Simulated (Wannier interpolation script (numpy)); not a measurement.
# Spin Hall conductivity of Pt as the cell is strained

Pt (space group Fm3̄m, No. 225); a = 3.922 Å. PBE with spin–orbit coupling in Quantum ESPRESSO, Wannier interpolation from 6 × 6 × 6 to 138 × 138 × 138 k-points, with Fermi occupations at 300 K. Here σ^z_xy means spin along z carried along x by a field along y, in units of (ħ/e) S/cm; papers that use ħ/2e print twice the number. The other runs stretch or squeeze this cell along z and keep its volume.

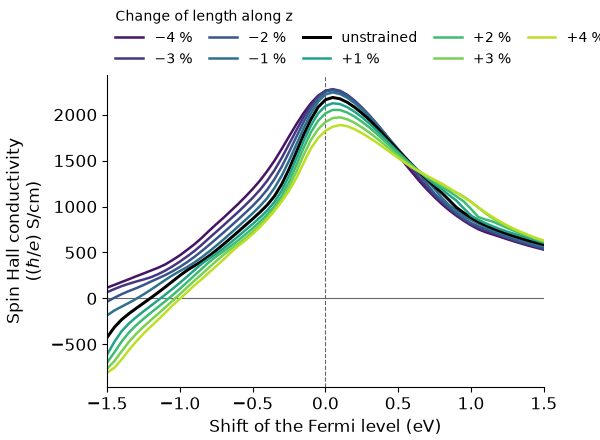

| change of length along z | spin Hall conductivity σ^z_xy at the Fermi level ((ħ/e) S/cm) |
| --- | --- |
| −4 % | 2260 |
| −3 % | 2260 |
| −2 % | 2250 |
| −1 % | 2220 |
| unstrained | 2160 |
| +1 % | 2090 |
| +2 % | 2010 |
| +3 % | 1920 |
| +4 % | 1820 |

At the Fermi level the spin Hall conductivity σ^z_xy goes from 2260 to 1820 (ħ/e) S/cm from the first run of the table to the last, though not steadily. Each curve has its own Fermi level as zero. The sums over the strained cells run over 114 × 114 × 114 points. This is the intrinsic part alone; skew scattering and side jump are left out.

Unless a measurement is named, the values are calculated.

Measured cost of this study's runs, whether or not they are used above (PBE, spin-orbit, Pt, 1 atom, cutoff 966 eV), on shared hosts:

| program | run | k-mesh | hardware | runs | wall time |
| --- | --- | --- | --- | --- | --- |
| Quantum ESPRESSO's pw.x | SCF | 9×9×9 | 4 MPI ranks of Intel Xeon Platinum 8488C (Sapphire Rapids) | 9 | 8.5 to 17 s each |
| Quantum ESPRESSO's pw.x | states at fixed density | 6×6×6 | 4 MPI ranks of Intel Xeon Platinum 8488C (Sapphire Rapids) | 9 | 44 to 50 s each |
| Wannier interpolation script | sums over meshes up to 138×138×138 | 6×6×6 | 4 threads of Intel Xeon Platinum 8488C (Sapphire Rapids) | 1 | 34 s |
| Wannier interpolation script | sums over meshes up to 114×114×114 | 6×6×6 | 4 threads of Intel Xeon Platinum 8488C (Sapphire Rapids) | 8 | 32 to 35 s each |

Each time is that of one step. Some steps read the files of earlier runs, which need not all be listed here.
